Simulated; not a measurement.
# Cost against accuracy in the optics of LiTaO3

How far do the settings move the optical read-outs of LiTaO3?

Program: an electronic-structure code. Level of theory: DFT, PBE, plane-wave PAW, default files, scalar-relativistic, independent-particle optical response without local fields. Results are calculated unless marked as measured.

**1. The starting structure**

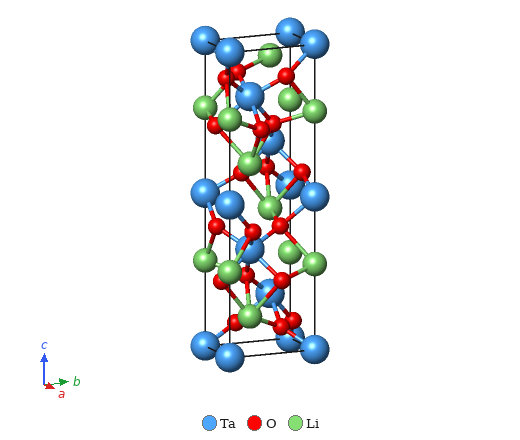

The cell as given, slightly off an axis (tantalum blue, oxygen red, lithium green). This picture shows the conventional cell, with its axes. Bonds to atoms that aren't drawn are left out. Some periodic images of atoms are drawn too.

**2. Spectrum**

With the density converged, the vertical transitions are summed over the zone.

Input file input.yaml:

```yaml
crystal:
  lattice:
    - [2.577, 1.4878316437, 4.5943333333]
    - [-2.577, 1.4878316437, 4.5943333333]
    - [0.0, -2.9756632874, 4.5943333333]
  atoms:
    - { symbol: Ta, position: [0.4991, 0.4991, 0.4991] }
    - { symbol: Ta, position: [0.9991, 0.9991, 0.9991] }
    - { symbol: O, position: [0.1363, 0.77357, 0.38073] }
    - { symbol: O, position: [0.77357, 0.38073, 0.1363] }
    - { symbol: O, position: [0.38073, 0.1363, 0.77357] }
    - { symbol: O, position: [0.88073, 0.27357, 0.6363] }
    - { symbol: O, position: [0.6363, 0.88073, 0.27357] }
    - { symbol: O, position: [0.27357, 0.6363, 0.88073] }
    - { symbol: Li, position: [0.2192, 0.2192, 0.2192] }
    - { symbol: Li, position: [0.7192, 0.7192, 0.7192] }
kpoints:
  mp_grid: { grid: [5, 5, 5] }
scf:
  occupations: { method: fixed }
hamiltonian:
  xc: pbe
  pseudopotentials: { kind: paw }
output:
  optics:
    e_range: [0, 14]
    de: 0.05
    sigma: 0.1
    nscf_kmesh: { grid: [6, 6, 6] }
    bands: { spectra_wanted_up_to: 14 }
```

Run with:

```sh
$ dft run input.yaml --threads 4 --pin off --max-ram 8192MiB --backend cpu --events-out ev --progress --plain --runs-dir out
```

Numbers of over 12 decimals in the logs are rounded to 6 here.

The log of the run:

```text
[...]
Crystal: 10 atoms, lattice volume = 105.692 Å³
Basis set: ecut = 420 eV, 2079 PW (Γ)
Bands: 44, of which v1, the nominal top of the filled ones, is band 34 counted from 1 (33 counted from 0)
[...]
Space group: R3c (ITA 161), of the structure as read, at distance tolerance 4.7e-5 Å
k-points: 19 of 125 (time reversal used)
[...]
preconditioner: auto → Resta (q_TF=auto, 2.535 Å⁻¹)  ε∞=5.0  [insulator: Δε(μ)=3.904 eV  Ē_g=12.567 eV  n_scr=26 (ndim 8)  ℏωp=25.0 eV  f_vac=0.018  ε∞_Penn≈5.0]
[...]
SCF 1 converged in 9 iterations: F = -23690.731056 eV  dr2 = 1.81e-12
[...]
SCF converged after 9 iterations
Free energy (F): -23690.731056 eV
[...]
Fermi energy:    7.698703 eV
[...]
(head of the table of spectra)
# eps_inf(xx yy zz) = 5.260909 5.260909 5.136551
# eps_inf_bands = all
# eps_inf_summed_bands(xx yy zz) = 5.123304 5.123304 4.991855
# eps_inf_completed(xx yy zz) = 5.260909 5.260909 5.136551
# k_sum = mesh_cells
# eps2_relative_error = 0.0014
# eps_inf_relative_error = 0.0039
# f_sum_n_eff(xx yy zz) = 41.481597 41.481597 40.758324 of n_electrons = 68.000000
# f_sum_n_eff_momentum_only(xx yy zz) = 36.563779 36.563779 36.046135
# n_bands = 70
# n_bands_set_by = photon_energy
# valid_up_to_ev = 23.236095
# loss_band_truncation_warned_of = loss_summed_bands_xx loss_summed_bands_yy loss_summed_bands_zz
# evaluated_top_ev = 93.000000
# all_electron_strengths = true
# band_completion = completed
# lanczos_steps = 8
# wanted_up_to_ev = 14.000000
# change_inside_cells = 0.0003 (estimated)
```

The job ended after 32 s (4 threads of Intel Xeon Platinum 8488C (Sapphire Rapids), shared host; peak memory 1.5 GiB).

Numbers from this step:

| Property | Result |
| --- | --- |
| electronic dielectric constant ε∞, mean over x, y and z (by symmetry where fewer were run) | 5.219 |
| absorption onset, first axis (α over 10⁴ cm⁻¹, or the direct gap if that lies higher) | 3.935 eV |
| main peak of Im epsilon, first axis | 5.694 eV |
| least direct gap on the mesh | 3.929 eV |
| bands summed | 70 |
| spectra valid up to | 23.24 eV |
| program's estimate of the k-sum error in Im epsilon | 0.14 % |
| electrons in the f-sum | 41.48 |

The Im ε has structure finer than the step of the table below, so its rows give means over 0.5 eV, whole bins alone (the curve runs from 0 to 14 eV). Peaks (eV: height): E ∥ x or y 5.70: 9.20, 9.20: 4.94; E ∥ z 4.95: 10.2, 5.95: 8.63, 9.30: 5.86, 11.35: 4.44.

The Im ε by photon energy; means over each step:

| photon energy (eV) | E ∥ x or y | E ∥ z |
| --- | --- | --- |
| 3.5 | 5.3e-5 | 0 |
| 4.0 | 0.451 | 0.197 |
| 4.5 | 5.20 | 6.14 |
| 5.0 | 8.19 | 9.07 |
| 5.5 | 8.50 | 5.91 |
| 6.0 | 8.02 | 7.92 |
| 6.5 | 5.64 | 5.39 |
| 7.0 | 3.42 | 2.66 |
| 7.5 | 2.23 | 1.75 |
| 8.0 | 1.87 | 1.94 |
| 8.5 | 2.11 | 2.23 |
| 9.0 | 3.92 | 4.17 |
| 9.5 | 4.52 | 4.87 |
| 10.0 | 4.07 | 3.66 |
| 10.5 | 3.48 | 3.47 |
| 11.0 | 3.42 | 3.50 |
| 11.5 | 3.51 | 3.69 |
| 12.0 | 2.67 | 2.30 |
| 12.5 | 2.53 | 2.15 |
| 13.0 | 2.31 | 2.26 |
| 13.5 | 2.23 | 2.29 |

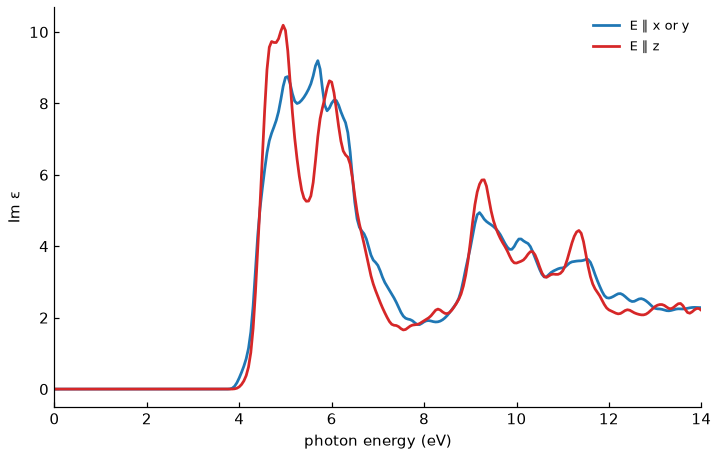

Im ε, plotted against photon energy.

**3. Functional LDA**

Another local or semilocal functional on the same cell shows how much of the result is the choice of functional.

This step: DFT, LDA, plane-wave PAW, default files, scalar-relativistic, independent-particle optical response without local fields.

Changes to input.yaml since step 2:

```diff
@@ -21,3 +21,3 @@
 hamiltonian:
-  xc: pbe
+  xc: lda
   pseudopotentials: { kind: paw }
```

The log of the run:

```text
[...]
Crystal: 10 atoms, lattice volume = 105.692 Å³
Basis set: ecut = 420 eV, 2079 PW (Γ)
Bands: 44, of which v1, the nominal top of the filled ones, is band 34 counted from 1 (33 counted from 0)
[...]
k-points: 19 of 125 (time reversal used)
[...]
SCF 1 converged in 10 iterations: F = -23112.765399 eV  dr2 = 5.62e-13
[...]
SCF converged after 10 iterations
Free energy (F): -23112.765399 eV
[...]
Fermi energy:    7.309120 eV
[...]
(head of the table of spectra)
# eps_inf(xx yy zz) = 5.447665 5.447665 5.327583
# eps_inf_bands = all
# eps_inf_summed_bands(xx yy zz) = 5.310247 5.310247 5.182919
# eps_inf_completed(xx yy zz) = 5.447665 5.447665 5.327583
# k_sum = mesh_cells
# eps2_relative_error = 0.0013
# eps_inf_relative_error = 0.0039
# f_sum_n_eff(xx yy zz) = 41.601843 41.601843 40.866912 of n_electrons = 68.000000
# f_sum_n_eff_momentum_only(xx yy zz) = 36.806607 36.806607 36.289788
# n_bands = 70
# n_bands_set_by = photon_energy
# valid_up_to_ev = 22.981383
[...]
# evaluated_top_ev = 92.600000
# all_electron_strengths = true
# band_completion = completed
# lanczos_steps = 8
# wanted_up_to_ev = 14.000000
# change_inside_cells = 0.0004 (estimated)
```

Elapsed: 32 s, on 4 threads; peak memory 1.5 GiB; 2 min of CPU time.

This step gave:

| Quantity | Value |
| --- | --- |
| electronic dielectric constant ε∞, mean over x, y and z (by symmetry where fewer were run) | 5.408 |
| absorption onset, first axis (α over 10⁴ cm⁻¹, or the direct gap if that lies higher) | 3.805 eV |
| main peak of Im epsilon, first axis | 5.594 eV |
| least direct gap on the mesh | 3.796 eV |
| spectra valid up to | 22.98 eV |
| program's estimate of the k-sum error in Im epsilon | 0.13 % |
| electrons in the f-sum | 41.60 |

The runs together, line E ∥ x or y. Im ε, E ∥ x or y against photon energy; read off at these points:

| photon energy (eV) | base run | functional LDA |
| --- | --- | --- |
| 3.50 | 0 | 0 |
| 4.00 | 0.316 | 0.777 |
| 4.50 | 5.63 | 6.95 |
| 5.00 | 8.73 | 8.76 |
| 5.50 | 8.40 | 8.99 |
| 5.60 | 8.77 | 9.43 |
| 5.70 | 9.20 | 8.61 |
| 6.00 | 8.01 | 8.30 |
| 6.50 | 5.23 | 4.63 |
| 7.00 | 3.46 | 3.28 |
| 7.50 | 2.15 | 2.08 |
| 8.00 | 1.88 | 2.00 |
| 8.50 | 2.06 | 2.31 |
| 9.00 | 3.95 | 4.53 |
| 9.10 | 4.63 | 5.01 |
| 9.20 | 4.94 | 4.70 |
| 9.50 | 4.55 | 4.27 |
| 10.00 | 4.11 | 4.34 |
| 10.50 | 3.35 | 3.37 |
| 11.00 | 3.39 | 3.33 |
| 11.50 | 3.63 | 3.43 |
| 12.00 | 2.55 | 2.75 |
| 12.50 | 2.45 | 2.66 |
| 13.00 | 2.26 | 2.46 |
| 13.50 | 2.25 | 2.37 |
| 14.00 | 2.28 | 2.31 |

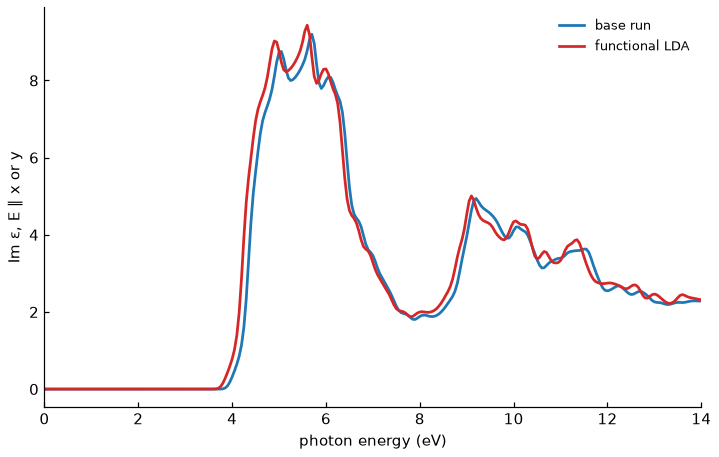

Im ε, E ∥ x or y against photon energy.

ε∞ goes from 5.22 to 5.41, the least direct gap goes from 3.93 to 3.80 eV, the onset goes from 3.94 to 3.80 eV and the main peak goes from 5.69 to 5.59 eV, at about the same cost.

**4. Results**

| Property | Result |
| --- | --- |
| electronic dielectric constant ε∞, mean over x, y and z (by symmetry where fewer were run) (independent particles) | 5.22 |
| absorption onset, first axis (α over 10⁴ cm⁻¹, or the direct gap if that lies higher) | 3.94 eV |
| main peak of Im epsilon, first axis | 5.69 eV |

**Reading.** ε∞ moves in “functional LDA” (+4 %). Absorption passes 10⁴ cm⁻¹ from the direct gap on, 3.93 eV, in the ultraviolet, so the visible is passed. Excitons and phonon-assisted transitions are missing, and so are local fields; PBE gaps are as a rule too small, which pulls the onset down and ε∞ up. In the base run ε includes the program's bounded estimate of what the bands above those summed add. Spin-orbit coupling is left out although heavy atoms are present.

[Logs are printed without paths, hosts, clocks, repeated set-up lines and the standing remarks that a program may print on its own settings, such as how far it seeks lower states.]

[Hosts, paths, dates, database ids (printed as entryN), source tags and the programs' standing remarks are cut or masked in the printed files.]
